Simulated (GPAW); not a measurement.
# CaCu2S2: convergence and level of theory in optics, part 2 of 2

Settings are changed, step by step, from a base run on CaCu2S2.

GPAW 26.7.0; DFT, revPBE, plane-wave PAW (GPAW data sets), scalar-relativistic, RPA, optical limit.

So far, electronic dielectric constant ε∞, mean over x, y and z (by symmetry where fewer were run): step 4 (dielectric function, RPA) 7.76.

## 8. ALDA kernel

ALDA on top of RPA lets exchange and correlation respond too.

This step: DFT, revPBE, plane-wave PAW (GPAW data sets), scalar-relativistic, linear-response TDDFT with the ALDA kernel, optical limit (GPAW 26.7.0).

Input file df.py:

```python
from gpaw.response.df import DielectricFunction

df = DielectricFunction('full.gpw', frequencies={'type': 'nonlinear', 'domega0': 0.03, 'omega2': 8},
                        ecut=30,
                        eta=0.05,
                        nbands=52,
                        txt='df.txt')
for direction in ['x']:
    df.get_dielectric_function(xc='ALDA', direction=direction, filename=f'df_{direction}.csv')
```

The run is started by

```console
> OMP_NUM_THREADS=1 python df.py
```

Numbers of over 12 decimals in the logs are rounded to 6 here.

Log:

```text
Using integrator: PointIntegrator
NonLinearFrequencyDescriptor(from 0.000 to 62.602 eV, 493 points)
Nonperiodic BCs:  [False False False]
Using integrator: PointIntegrator
NonLinearFrequencyDescriptor(from 0.000 to 62.602 eV, 493 points)
Nonperiodic BCs:  [False False False]

Calculating chi0 body with:
    Ground state adapter containing:
    Number of spins: 1
    Number of kpoints: 864
    Number of irreducible kpoints: 100
    Number of completely occupied states: 22
    Number of partially occupied states: 22

    Linear response parametrization:
    q_c: [0.0, 0.0, 0.0]
[...]
Calculating chi0 optical extensions with:
    Ground state adapter containing:
    Number of spins: 1
    Number of kpoints: 864
    Number of irreducible kpoints: 100
    Number of completely occupied states: 22
    Number of partially occupied states: 22

    Linear response parametrization:
    Number of frequency points: 493
    Planewave cutoff: 30.0
    Number of bands: 52
    Number of planewaves: 35
    Broadening (eta): 0.05
Integrating chi0 head and wings.

Symmetries of q_c:
    Direct symmetries (Uq -> q): 12
    Indirect symmetries (TUq -> q): 0
In total 12 allowed symmetries.

100 groups of equivalent kpoints. 88.425926% reduction.

Integral kind: spectral function wings
```

Run time: 45 s. Hardware: 1 thread of AMD EPYC 9R45, shared host; peak memory 0.49 GiB.

This step gave:

- electronic dielectric constant ε∞ along x: 7.875

The Im ε has structure finer than the step of the table below, so its rows give means over 1 eV, whole bins alone (the curve runs from 0 to 18.9 eV). Peaks (eV: height): base run 1.6: 2.10, 3.6: 9.11, 4.6: 7.23, 7.2: 7.32; ALDA kernel 1.6: 2.08, 3.6: 9.31, 4.6: 7.34, 7.2: 7.54.

The runs together. Table of Im ε by photon energy; means over each step:

| photon energy (eV) | base run | ALDA kernel |
| --- | --- | --- |
| 1 | 0.283 | 0.281 |
| 2 | 1.91 | 1.90 |
| 3 | 6.89 | 7.05 |
| 4 | 7.27 | 7.39 |
| 5 | 5.56 | 5.66 |
| 6 | 5.62 | 5.86 |
| 7 | 6.52 | 6.76 |
| 8 | 5.20 | 5.43 |
| 9 | 4.35 | 4.48 |
| 10 | 2.27 | 2.30 |
| 11 | 1.72 | 1.78 |
| 12 | 1.65 | 1.71 |
| 13 | 1.30 | 1.33 |
| 14 | 1.01 | 1.04 |
| 15 | 0.710 | 0.736 |
| 16 | 0.702 | 0.756 |
| 17 | 0.662 | 0.691 |
| 18 | 0.636 | 0.684 |

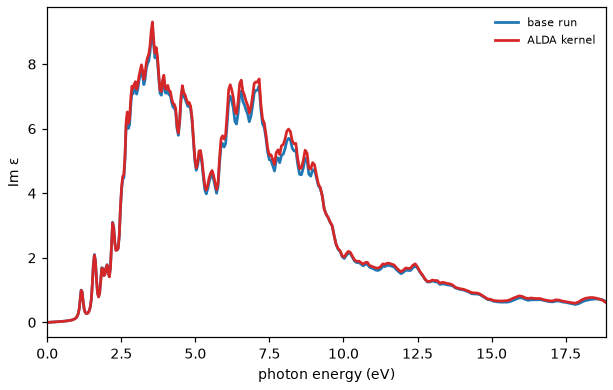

Im ε against photon energy.

ε∞ along x goes from 7.72 to 7.87, at about the same cost with the bands' step included (this step alone took 45 s, against 39 s). The two runs hold different numbers of directions, so their times don't compare closely.

## 9. Coarser mesh, 6×6×6

The spectrum is a sum over the zone, so the mesh is the first thing to converge.

This step: DFT, revPBE, plane-wave PAW (GPAW data sets), scalar-relativistic, bands at fixed density (GPAW 26.7.0).

Input file nscf.py:

```python
from ase.dft.bandgap import bandgap
from gpaw import GPAW, FermiDirac

calc = GPAW('gs.gpw').fixed_density(kpts={'size': (6, 6, 6), 'gamma': True}, nbands=58, convergence={'bands': 52},
                                    occupations=FermiDirac(0.001), txt='nscf.txt')
print('gap (eV)', bandgap(calc, output=None)[0])
print('direct gap (eV)', bandgap(calc, direct=True, output=None)[0])
print('top band over the Fermi level (eV)', min(calc.get_eigenvalues(kpt=k)[51] for k in range(len(calc.get_ibz_k_points()))) - calc.get_fermi_level())
calc.write('full.gpw', mode='all')
```

The run is started by

```console
> OMP_NUM_THREADS=1 python nscf.py
```

Log:

```text
Diagonalizing LCAO Hamiltonian
Converting LCAO to pw mode
convergence criteria:
- Maximum integral of absolute [eigenst]ate change: 4e-08 eV^2 / valence electron
maximum number of iterations: 150

SCF iterations
|iter     |      energy | eigst |  dens |
|iter:   1||             | +3.18 |       |
|iter:   2||             | +2.00 |       |
|iter:   3||             | +0.91 |       |
[...]
|iter:  11||             | -6.64 |       |
|iter:  12||             | -7.33 |       |
|iter:  13||             | -7.88c|       |
SCF steps: 13
  __  _  _
 | _ |_)|_||  |
 |__||  | ||/\| - 26.7.0

Versions:
  Python: 3.12.14
  ASE:    3.29.0
  Numpy:  2.5.5
  Scipy:  1.18.1
  Libxc:  7.0.0

Input parameters:
  mode=PW(ecut=500.0),
  convergence={'bands': 52},
  gpts=array([21, 21, 35]),
  kpts=MonkhorstPack(size=(6, 6, 6), gamma=True),
  maxiter=150,
  nbands=58,
  occupations=Occupations(name='fermi-dirac', width=0.001, fixmagmom=False),
  parallel={},
  xc=XC(name='revPBE')

--- standard output ---
gap (eV) 1.156930
direct gap (eV) 1.156930
top band over the Fermi level (eV) 18.926558
```

Run time: 65 s. Hardware: 1 thread; peak memory 0.26 GiB.

Against step 3 (now k-mesh 6×6×6), the gap on the k-mesh stays at 1.16 eV.

## 10. Dielectric function on the coarser mesh, 6×6×6

A change of the response mesh tests the sum over the zone.

This step: DFT, revPBE, plane-wave PAW (GPAW data sets), scalar-relativistic, RPA, optical limit (GPAW 26.7.0).

df.py, as its differences from that of step 8:

```diff
@@ -8,2 +8,2 @@
 for direction in ['x']:
-    df.get_dielectric_function(xc='ALDA', direction=direction, filename=f'df_{direction}.csv')
+    df.get_dielectric_function(xc='RPA', direction=direction, filename=f'df_{direction}.csv')
```

The run is started by

```console
> OMP_NUM_THREADS=1 python df.py
```

Log:

```text
Using integrator: PointIntegrator
NonLinearFrequencyDescriptor(from 0.000 to 62.602 eV, 493 points)
Nonperiodic BCs:  [False False False]
Using integrator: PointIntegrator
NonLinearFrequencyDescriptor(from 0.000 to 62.602 eV, 493 points)
Nonperiodic BCs:  [False False False]

Calculating chi0 body with:
    Ground state adapter containing:
    Number of spins: 1
    Number of kpoints: 216
    Number of irreducible kpoints: 34
    Number of completely occupied states: 22
    Number of partially occupied states: 22

    Linear response parametrization:
    q_c: [0.0, 0.0, 0.0]
[...]
Calculating chi0 optical extensions with:
    Ground state adapter containing:
    Number of spins: 1
    Number of kpoints: 216
    Number of irreducible kpoints: 34
    Number of completely occupied states: 22
    Number of partially occupied states: 22

    Linear response parametrization:
    Number of frequency points: 493
    Planewave cutoff: 30.0
    Number of bands: 52
    Number of planewaves: 35
    Broadening (eta): 0.05
Integrating chi0 head and wings.

Symmetries of q_c:
    Direct symmetries (Uq -> q): 12
    Indirect symmetries (TUq -> q): 0
In total 12 allowed symmetries.

34 groups of equivalent kpoints. 84.259259% reduction.

Integral kind: spectral function wings
```

Run time: 15 s. Hardware: 1 thread; peak memory 0.3 GiB.

This step gave:

- electronic dielectric constant ε∞ along x: 8.267

The sum runs over mesh points 0.31 Å⁻¹ apart with no interpolation, so peaks are partly noise of the mesh; over so small a direct gap single mesh points weigh heavily, so ε∞, n and their changes from run to run can be far off.

The Im ε has structure finer than the step of the table below, so its rows give means over 1 eV, whole bins alone (the curve runs from 0 to 18.9 eV). Peaks (eV: height): base run 1.6: 2.10, 3.6: 9.11, 4.6: 7.23, 7.2: 7.32; dielectric function on the coarser mesh, 6×6×6 2.2: 9.10, 2.7: 8.65, 2.9: 8.93, 3.4: 9.59, 4.2: 7.72, 4.7: 8.27, 7.2: 7.30.

The runs together. The Im ε by photon energy; means over each step:

```
photon energy (eV)  base run  dielectric function on the coarser mesh, 6×6×6
                 1     0.283                                           0.766
                 2      1.91                                            2.64
                 3      6.89                                            7.33
                 4      7.27                                            6.78
                 5      5.56                                            5.89
                 6      5.62                                            5.47
                 7      6.52                                            6.42
                 8      5.20                                            5.41
                 9      4.35                                            4.15
                10      2.27                                            2.41
                11      1.72                                            1.65
                12      1.65                                            1.66
                13      1.30                                            1.30
                14      1.01                                            1.06
                15     0.710                                           0.694
                16     0.702                                           0.667
                17     0.662                                           0.665
                18     0.636                                           0.654
```

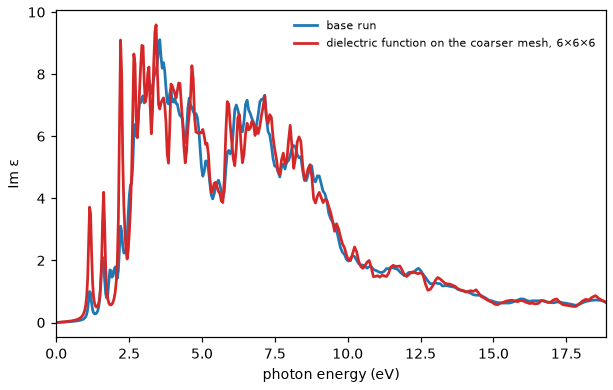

Im ε, plotted against photon energy.

ε∞ along x goes from 7.72 to 8.27, in 33 % of the base run's time with the bands' step included (this step alone took 15 s, against 39 s). The two runs hold different numbers of directions, so their times don't compare closely.

## 11. Runs side by side

Times include the step that made the bands; memory is that of the last step alone.

Times are for 1 thread of AMD EPYC 9R45, shared host. The series side by side:

| no. | run | electronic dielectric constant ε∞ along x | time | memory (GiB) |
| --- | --- | --- | --- | --- |
| 1 | dielectric function, RPA | 7.724 | 4 min | 0.32 |
| 2 | bootstrap kernel with scissors of 1 eV | 7.277 | 4.1 min | 0.31 |
| 3 | fewer bands | 7.410 | 3.7 min | 0.31 |
| 4 | broadening, 0.3 eV | 7.677 | 4.1 min | 0.32 |
| 5 | ALDA kernel | 7.875 | 4.1 min | 0.49 |
| 6 | dielectric function on the coarser mesh, 6×6×6 | 8.267 | 80 s | 0.3 |

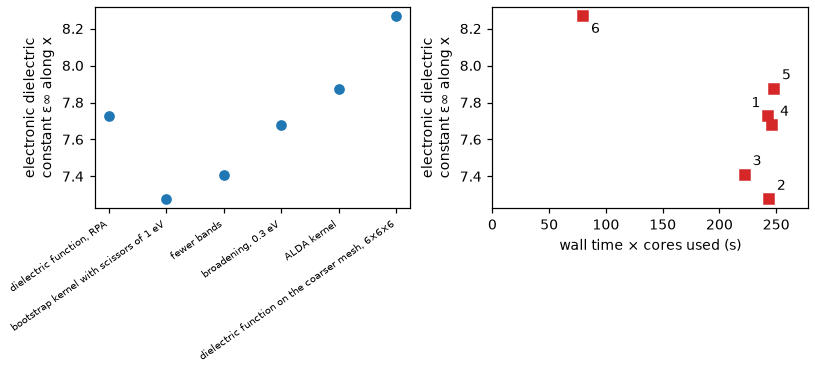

The series as plots; the last panel sets the first result against cost, with the runs numbered as in the table.

## 12. Summary of results

```yaml
electronic_dielectric_constant_eps_infinity_mean_over_x_y_and_z_by_symmetry_where_fewer_were_run_rpa: 7.76
```

In words: ε∞ moves most in “dielectric function on the coarser mesh, 6×6×6, E ∥ x” (+7 %), “bootstrap kernel with scissors of 1 eV, E ∥ x” (-6 %) and “fewer bands, E ∥ x” (-4 %). It changes by under 1 % in “broadening, 0.3 eV, E ∥ x”. On the mesh the gap is 1.16 eV and the least direct gap 1.16 eV. Across the runs of step 11 the electronic dielectric constant ε∞ along x runs from 7.28 (bootstrap kernel with scissors of 1 eV) to 8.27 (dielectric function on the coarser mesh, 6×6×6), while the wall time spans a factor of 3.1. In the base spectrum excitons and phonon-assisted transitions are missing; revPBE gaps are as a rule too small, which pulls the onset down and ε∞ up. Long-range and bootstrap kernels model the attraction of electron and hole only roughly. The curves end at 19 eV, about where the summed bands run out. In this version of GPAW the matrix elements of the optical limit are incomplete, which can lower ε − 1 by up to a tenth where first-row anions or d states rule, and shift it by more in d metals. In the base run the sum runs over mesh points 0.16 Å⁻¹ apart with no interpolation, so peaks are partly noise of the mesh; over so small a direct gap single mesh points weigh heavily, so ε∞, n and their changes from run to run can be far off.

[Machine, clock and banner lines and Python warnings are left out of the logs.]

[Logs are printed without paths, hosts, clocks, repeated set-up lines and the standing remarks that a program may print on its own settings, such as how far it seeks lower states.]

[Hosts, paths, dates, database ids (printed as entryN), source tags and the programs' standing remarks are cut or masked in the printed files.]
